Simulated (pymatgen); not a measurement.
# FeC₂N₂S₂: X-ray and neutron lines compared

FeC₂N₂S₂ (space group C2/m, No. 12); a = 10.630 Å, b = 3.742 Å, c = 6.168 Å and β = 105.0°. Both patterns were computed from this one structure by kinematic theory, for Cu Kα radiation (1.5418 Å) and neutrons of 2.0775 Å (nuclear scattering alone). The axis d doesn’t depend on the wavelength, so lines of the same planes stand at the same place.

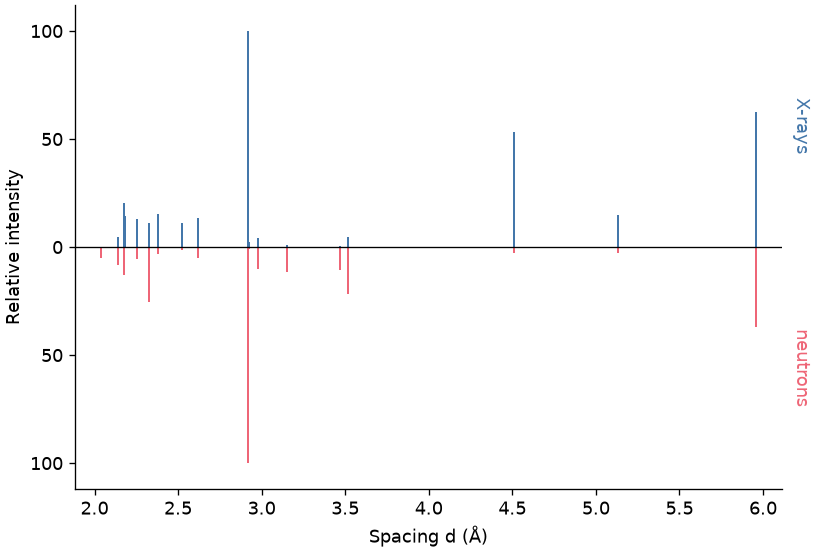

(111), at d = 2.916 Å, is the strongest line with both in the range shown. (201̄) goes from 53 % with X-rays to 3 % with neutrons. X-rays scatter from electrons, so Fe with 26 of them outweighs C with 6, and the atoms' scattering falls off towards small d. Neutrons scatter from nuclei, without such a fall-off, and with scattering lengths that have nothing to do with the number of electrons: 9.4 fm for Fe, 2.8 fm for S, 9.4 fm for N and 6.6 fm for C. The X-ray pattern was computed with B factors of 0.9 to 1.4 Å², the neutron pattern with the atoms at rest. Both patterns are scaled to their strongest line in the range shown; lines under about 1 % are missing.

Run times and hardware (pymatgen, FeC2S2N2), all on 1 thread of Arm Neoverse N1, shared host:

| run | wall time |
| --- | --- |
| X-ray powder pattern | 2.7 s |
| neutron powder pattern | 3.1 s |
